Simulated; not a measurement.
# CPO (doublet): PBE, BLYP, r2SCAN, B97M-V, PBE0, B3LYP, wB97M-V, B2PLYP over vertical spin and charge gaps, def2-QZVPP

Aim: run CPO (doublet) with these functionals over vertical spin and charge gaps, and hold them against the top wave-function level at the same points.

Program: an electronic-structure code, Gaussian basis. Level of theory: def2-QZVPP, all electrons in the functionals, frozen cores in the correlation of double hybrids and RPA. These are calculated values, not measurements.

To be run: PBE, BLYP, r2SCAN, B97M-V, PBE0, B3LYP, wB97M-V, B2PLYP, at charge 0, doublet; charge 0, quartet; charge 1, singlet; charge 1, triplet.

2 further runs of the same task are left out: 2 set aside as unsound or not needed.

## 1. The system

The geometry is a PBE0/def2-TZVP stationary point (not a proven minimum).

3 atoms, charge 0, spin multiplicity 2.

Atoms are counted from 1 here; the program's logs count them from 0.

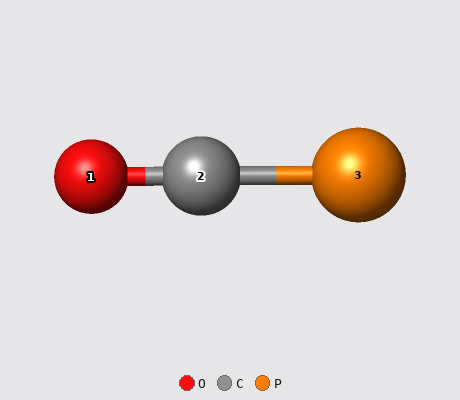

The structure; oxygen red, carbon grey, phosphorus orange; atoms are numbered from 1 in the order of the file.

No dispersion term is added; B97M-V, wB97M-V hold VV10 nonlocal correlation. B3LYP takes the VWN-RPA correlation.

The geometry shown and the zero of energy belong to the point charge 0, doublet. The yardstick, UCCSD(T), and other wave-function levels (R restricted, U unrestricted, valence and pair active spaces) come from earlier runs.

## 2. PBE, charge 0, doublet

Contents of in.yaml:

```yaml
crystal:
  periodic: [false, false, false]
  atoms:
    - {symbol: O, position_ang: [0.000000, 0.000000, 1.323100]}
    - {symbol: C, position_ang: [0.000000, 0.000000, 0.166400]}
    - {symbol: P, position_ang: [0.000000, 0.000000, -1.489500]}
basis:
  gaussian: {orbitals: "def2-QZVPP.json"}
magnetization: {spin_polarized: true, initial_magnetization: 1}
hamiltonian: {xc: {name: PBE}}
output: {orbitals: {seedname: orbitals}}
```

The run is started by

```sh
$ dft run in.yaml --threads 1 --pin off --events-out ev --progress --plain --max-ram 2393MiB
```

The program printed, cut to the lines that bear on the results:

```text
Functional definition: PBE
  name "PBE"
  cite "Perdew, Burke & Ernzerhof, Phys. Rev. Lett. 77, 3865 (1996) doi:10.1103/PhysRevLett.77.3865"
  parent pbe
[...]
687 factors; their error is unknown
[...]
mean field -12365.68808020 eV, -454.4306551828 hartree, gradient 4.8e-5 eV, S^2 0.754585; 1 other end points of the search recorded, 0 dependent functions left out
reference -12365.68811095 eV, -454.4306563129 hartree; 15, 14 occupied and 169, 170 virtual orbitals, 687 factors
Total energy: -12365.68811095 eV, -454.4306563129 hartree
```

Run time: 6 s. Hardware: 1 thread of Arm Neoverse V2, shared host; peak memory 0.28 GiB.

From the report: ⟨S²⟩ of the determinant 0.755 (pure doublet: 0.75).

## 3. PBE, charge 0, quartet

in.yaml: that of step 2 with these lines changed.

```diff
@@ -8,3 +8,3 @@
   gaussian: {orbitals: "def2-QZVPP.json"}
-magnetization: {spin_polarized: true, initial_magnetization: 1}
+magnetization: {spin_polarized: true, initial_magnetization: 3}
 hamiltonian: {xc: {name: PBE}}
```

Same command.

The program printed, cut to the lines that bear on the results:

```text
Functional definition: PBE
  name "PBE"
  cite "Perdew, Burke & Ernzerhof, Phys. Rev. Lett. 77, 3865 (1996) doi:10.1103/PhysRevLett.77.3865"
  parent pbe
[...]
687 factors; their error is unknown
[...]
mean field -12362.01722551 eV, -454.2957537611 hartree, gradient 1.4e-5 eV, S^2 3.758887; 4 other end points of the search recorded, 0 dependent functions left out
reference -12362.01725942 eV, -454.2957550074 hartree; 16, 13 occupied and 168, 171 virtual orbitals, 687 factors
Total energy: -12362.01725942 eV, -454.2957550074 hartree
```

Wall time 10 s (1 thread of Arm Neoverse V2, shared host); peak memory 0.3 GiB.

From the report: ⟨S²⟩ of the determinant 3.759 (pure quartet: 3.75).

From charge 0, doublet: +354.2 kJ/mol.

## 4. PBE, charge 1, singlet

in.yaml: that of step 3 with these lines changed.

```diff
@@ -8,3 +8,4 @@
   gaussian: {orbitals: "def2-QZVPP.json"}
-magnetization: {spin_polarized: true, initial_magnetization: 3}
+total_charge: 1
+magnetization: {spin_polarized: true, initial_magnetization: 0}
 hamiltonian: {xc: {name: PBE}}
```

The command is unchanged.

The program printed, cut to the lines that bear on the results:

```text
Functional definition: PBE
  name "PBE"
  cite "Perdew, Burke & Ernzerhof, Phys. Rev. Lett. 77, 3865 (1996) doi:10.1103/PhysRevLett.77.3865"
  parent pbe
[...]
687 factors; their error is unknown
[...]
mean field -12356.01992535 eV, -454.0753570454 hartree, gradient 1.2e-5 eV, S^2 1.008320; 7 other end points of the search recorded, 0 dependent functions left out
reference -12356.01995910 eV, -454.0753582858 hartree; 14, 14 occupied and 170, 170 virtual orbitals, 687 factors
Total energy: -12356.01995910 eV, -454.0753582858 hartree
```

Run time: 18 s. Hardware: 1 thread of Arm Neoverse V2, shared host; peak memory 0.34 GiB.

From the report: ⟨S²⟩ of the determinant 1.008 (pure singlet: 0.00). The determinant is far from a pure spin state, so its energy mixes those of several spin states (harmless only where they are near-degenerate, as at dissociation).

From charge 0, doublet: +932.8 kJ/mol.

## 5. PBE, charge 1, triplet

in.yaml: that of step 4 with these lines changed.

```diff
@@ -9,3 +9,3 @@
 total_charge: 1
-magnetization: {spin_polarized: true, initial_magnetization: 0}
+magnetization: {spin_polarized: true, initial_magnetization: 2}
 hamiltonian: {xc: {name: PBE}}
```

Same command.

The program printed, cut to the lines that bear on the results:

```text
Functional definition: PBE
  name "PBE"
  cite "Perdew, Burke & Ernzerhof, Phys. Rev. Lett. 77, 3865 (1996) doi:10.1103/PhysRevLett.77.3865"
  parent pbe
[...]
687 factors; their error is unknown
[...]
mean field -12356.29503618 eV, -454.0854671820 hartree, gradient 4.1e-5 eV, S^2 2.009260; 0 other end points of the search recorded, 0 dependent functions left out
reference -12356.29507123 eV, -454.0854684701 hartree; 15, 13 occupied and 169, 171 virtual orbitals, 687 factors
Total energy: -12356.29507123 eV, -454.0854684701 hartree
```

It took 3.2 s on 1 thread of Arm Neoverse V2, shared host.

From the report: ⟨S²⟩ of the determinant 2.009 (pure triplet: 2.00).

From charge 0, doublet: +906.3 kJ/mol.

## 6. BLYP, charge 0, doublet

Contents of in.yaml:

```yaml
crystal:
  periodic: [false, false, false]
  atoms:
    - {symbol: O, position_ang: [0.000000, 0.000000, 1.323100]}
    - {symbol: C, position_ang: [0.000000, 0.000000, 0.166400]}
    - {symbol: P, position_ang: [0.000000, 0.000000, -1.489500]}
basis:
  gaussian: {orbitals: "def2-QZVPP.json"}
magnetization: {spin_polarized: true, initial_magnetization: 1}
hamiltonian: {xc: {name: BLYP}}
```

The command is unchanged.

The program printed, cut to the lines that bear on the results:

```text
Functional definition: BLYP
  name "BLYP"
  cite "Becke, Phys. Rev. A 38, 3098 (1988) doi:10.1103/PhysRevA.38.3098"
  cite "Lee, Yang & Parr, Phys. Rev. B 37, 785 (1988) doi:10.1103/PhysRevB.37.785"
[...]
687 factors; their error is unknown
[...]
mean field -12373.04958441 eV, -454.7011854728 hartree, gradient 2.1e-5 eV, S^2 0.753599; 1 other end points of the search recorded, 0 dependent functions left out
reference -12373.04984012 eV, -454.7011948701 hartree; 15, 14 occupied and 169, 170 virtual orbitals, 687 factors
Total energy: -12373.04984012 eV, -454.7011948701 hartree
```

It took 5.5 s on 1 thread of Arm Neoverse V2, shared host; peak memory 0.28 GiB.

From the report: ⟨S²⟩ of the determinant 0.754 (pure doublet: 0.75).

## 7. BLYP, charge 0, quartet

in.yaml: that of step 6 with these lines changed.

```diff
@@ -8,3 +8,3 @@
   gaussian: {orbitals: "def2-QZVPP.json"}
-magnetization: {spin_polarized: true, initial_magnetization: 1}
+magnetization: {spin_polarized: true, initial_magnetization: 3}
 hamiltonian: {xc: {name: BLYP}}
```

Launched as before.

The program printed, cut to the lines that bear on the results:

```text
Functional definition: BLYP
  name "BLYP"
  cite "Becke, Phys. Rev. A 38, 3098 (1988) doi:10.1103/PhysRevA.38.3098"
  cite "Lee, Yang & Parr, Phys. Rev. B 37, 785 (1988) doi:10.1103/PhysRevB.37.785"
[...]
687 factors; their error is unknown
[...]
mean field -12369.32479284 eV, -454.5643019073 hartree, gradient 1.4e-5 eV, S^2 3.757492; 4 other end points of the search recorded, 0 dependent functions left out
reference -12369.32505186 eV, -454.5643114262 hartree; 16, 13 occupied and 168, 171 virtual orbitals, 687 factors
Total energy: -12369.32505186 eV, -454.5643114262 hartree
```

It took 10 s on 1 thread of Arm Neoverse V2, shared host; peak memory 0.3 GiB.

From the report: ⟨S²⟩ of the determinant 3.757 (pure quartet: 3.75).

From charge 0, doublet: +359.4 kJ/mol.

## 8. BLYP, charge 1, singlet

in.yaml: that of step 7 with these lines changed.

```diff
@@ -8,3 +8,4 @@
   gaussian: {orbitals: "def2-QZVPP.json"}
-magnetization: {spin_polarized: true, initial_magnetization: 3}
+total_charge: 1
+magnetization: {spin_polarized: true, initial_magnetization: 0}
 hamiltonian: {xc: {name: BLYP}}
```

The command is unchanged.

The program printed, cut to the lines that bear on the results:

```text
Functional definition: BLYP
  name "BLYP"
  cite "Becke, Phys. Rev. A 38, 3098 (1988) doi:10.1103/PhysRevA.38.3098"
  cite "Lee, Yang & Parr, Phys. Rev. B 37, 785 (1988) doi:10.1103/PhysRevB.37.785"
[...]
687 factors; their error is unknown
[...]
mean field -12363.54266970 eV, -454.3518128013 hartree, gradient 2.4e-5 eV, S^2 1.006824; 7 other end points of the search recorded, 0 dependent functions left out
reference -12363.54292644 eV, -454.3518222364 hartree; 14, 14 occupied and 170, 170 virtual orbitals, 687 factors
Total energy: -12363.54292644 eV, -454.3518222364 hartree
```

Run time: 20 s. Hardware: 1 thread of Arm Neoverse V2, shared host; peak memory 0.32 GiB.

From the report: ⟨S²⟩ of the determinant 1.007 (pure singlet: 0.00). The determinant is far from a pure spin state, so its energy mixes those of several spin states (harmless only where they are near-degenerate, as at dissociation).

From charge 0, doublet: +917.3 kJ/mol.

## 9. BLYP, charge 1, triplet

in.yaml: that of step 8 with these lines changed.

```diff
@@ -9,3 +9,3 @@
 total_charge: 1
-magnetization: {spin_polarized: true, initial_magnetization: 0}
+magnetization: {spin_polarized: true, initial_magnetization: 2}
 hamiltonian: {xc: {name: BLYP}}
```

Same command.

The program printed, cut to the lines that bear on the results:

```text
Functional definition: BLYP
  name "BLYP"
  cite "Becke, Phys. Rev. A 38, 3098 (1988) doi:10.1103/PhysRevA.38.3098"
  cite "Lee, Yang & Parr, Phys. Rev. B 37, 785 (1988) doi:10.1103/PhysRevB.37.785"
[...]
687 factors; their error is unknown
[...]
mean field -12363.76534678 eV, -454.3599960330 hartree, gradient 2.1e-5 eV, S^2 2.007635; 0 other end points of the search recorded, 0 dependent functions left out
reference -12363.76560403 eV, -454.3600054867 hartree; 15, 13 occupied and 169, 171 virtual orbitals, 687 factors
Total energy: -12363.76560403 eV, -454.3600054867 hartree
```

Run time: 4 s. Hardware: 1 thread of Arm Neoverse V2, shared host.

From the report: ⟨S²⟩ of the determinant 2.008 (pure triplet: 2.00).

From charge 0, doublet: +895.8 kJ/mol.

## 10. r2SCAN, charge 0, doublet

in.yaml: that of step 9 with these lines changed.

```diff
@@ -8,4 +8,3 @@
   gaussian: {orbitals: "def2-QZVPP.json"}
-total_charge: 1
-magnetization: {spin_polarized: true, initial_magnetization: 2}
-hamiltonian: {xc: {name: BLYP}}
+magnetization: {spin_polarized: true, initial_magnetization: 1}
+hamiltonian: {xc: {name: r2SCAN}}
```

Launched as before.

The program printed, cut to the lines that bear on the results:

```text
Functional definition: r2SCAN
  name "r2SCAN"
  cite "Furness, Kaplan, Ning, Perdew & Sun, J. Phys. Chem. Lett. 11, 8208 (2020) doi:10.1021/acs.jpclett.0c02405"
  cite "Furness, Kaplan, Ning, Perdew & Sun, J. Phys. Chem. Lett. 11, 9248 (2020) doi:10.1021/acs.jpclett.0c03077"
  parent r2scan
[...]
687 factors; their error is unknown
[...]
mean field -12370.88932647 eV, -454.6217974577 hartree, gradient 8.2e-5 eV, S^2 0.759892; 1 other end points of the search recorded, 0 dependent functions left out
reference -12370.88933789 eV, -454.6217978775 hartree; 15, 14 occupied and 169, 170 virtual orbitals, 687 factors
Total energy: -12370.88933789 eV, -454.6217978775 hartree
```

It took 13 s on 1 thread of Arm Neoverse V2, shared host; peak memory 0.31 GiB.

From the report: ⟨S²⟩ of the determinant 0.760 (pure doublet: 0.75).

## 11. r2SCAN, charge 0, quartet

in.yaml: that of step 10 with these lines changed.

```diff
@@ -8,3 +8,3 @@
   gaussian: {orbitals: "def2-QZVPP.json"}
-magnetization: {spin_polarized: true, initial_magnetization: 1}
+magnetization: {spin_polarized: true, initial_magnetization: 3}
 hamiltonian: {xc: {name: r2SCAN}}
```

The command is unchanged.

The program printed, cut to the lines that bear on the results:

```text
Functional definition: r2SCAN
  name "r2SCAN"
  cite "Furness, Kaplan, Ning, Perdew & Sun, J. Phys. Chem. Lett. 11, 8208 (2020) doi:10.1021/acs.jpclett.0c02405"
  cite "Furness, Kaplan, Ning, Perdew & Sun, J. Phys. Chem. Lett. 11, 9248 (2020) doi:10.1021/acs.jpclett.0c03077"
  parent r2scan
[...]
687 factors; their error is unknown
[...]
mean field -12367.28039707 eV, -454.4891717488 hartree, gradient 5.2e-5 eV, S^2 3.772010; 1 other end points of the search recorded, 0 dependent functions left out
reference -12367.28040956 eV, -454.4891722076 hartree; 16, 13 occupied and 168, 171 virtual orbitals, 687 factors
Total energy: -12367.28040956 eV, -454.4891722076 hartree
```

Wall time 12 s (1 thread of Arm Neoverse V2, shared host); peak memory 0.31 GiB.

From the report: ⟨S²⟩ of the determinant 3.772 (pure quartet: 3.75).

From charge 0, doublet: +348.2 kJ/mol.

## 12. r2SCAN, charge 1, singlet

in.yaml: that of step 11 with these lines changed.

```diff
@@ -8,3 +8,4 @@
   gaussian: {orbitals: "def2-QZVPP.json"}
-magnetization: {spin_polarized: true, initial_magnetization: 3}
+total_charge: 1
+magnetization: {spin_polarized: true, initial_magnetization: 0}
 hamiltonian: {xc: {name: r2SCAN}}
```

Same command.

The program printed, cut to the lines that bear on the results:

```text
Functional definition: r2SCAN
  name "r2SCAN"
  cite "Furness, Kaplan, Ning, Perdew & Sun, J. Phys. Chem. Lett. 11, 8208 (2020) doi:10.1021/acs.jpclett.0c02405"
  cite "Furness, Kaplan, Ning, Perdew & Sun, J. Phys. Chem. Lett. 11, 9248 (2020) doi:10.1021/acs.jpclett.0c03077"
  parent r2scan
[...]
687 factors; their error is unknown
[...]
mean field -12361.23097015 eV, -454.2668594098 hartree, gradient 7.1e-6 eV, S^2 1.018467; 4 other end points of the search recorded, 0 dependent functions left out
reference -12361.23098246 eV, -454.2668598623 hartree; 14, 14 occupied and 170, 170 virtual orbitals, 687 factors
Total energy: -12361.23098246 eV, -454.2668598623 hartree
```

It took 30 s on 1 thread of Arm Neoverse V2, shared host; peak memory 0.37 GiB.

From the report: ⟨S²⟩ of the determinant 1.018 (pure singlet: 0.00). The determinant is far from a pure spin state, so its energy mixes those of several spin states (harmless only where they are near-degenerate, as at dissociation).

From charge 0, doublet: +931.9 kJ/mol.

## 13. r2SCAN, charge 1, triplet

in.yaml: that of step 12 with these lines changed.

```diff
@@ -9,3 +9,3 @@
 total_charge: 1
-magnetization: {spin_polarized: true, initial_magnetization: 0}
+magnetization: {spin_polarized: true, initial_magnetization: 2}
 hamiltonian: {xc: {name: r2SCAN}}
```

Same command.

The program printed, cut to the lines that bear on the results:

```text
Functional definition: r2SCAN
  name "r2SCAN"
  cite "Furness, Kaplan, Ning, Perdew & Sun, J. Phys. Chem. Lett. 11, 8208 (2020) doi:10.1021/acs.jpclett.0c02405"
  cite "Furness, Kaplan, Ning, Perdew & Sun, J. Phys. Chem. Lett. 11, 9248 (2020) doi:10.1021/acs.jpclett.0c03077"
  parent r2scan
[...]
687 factors; their error is unknown
[...]
mean field -12361.47353049 eV, -454.2757733378 hartree, gradient 4.4e-5 eV, S^2 2.022334; 0 other end points of the search recorded, 0 dependent functions left out
reference -12361.47354299 eV, -454.2757737971 hartree; 15, 13 occupied and 169, 171 virtual orbitals, 687 factors
Total energy: -12361.47354299 eV, -454.2757737971 hartree
```

Wall time 8.5 s (1 thread of Arm Neoverse V2, shared host).

From the report: ⟨S²⟩ of the determinant 2.022 (pure triplet: 2.00).

From charge 0, doublet: +908.5 kJ/mol.

[end of part 1 of 3]
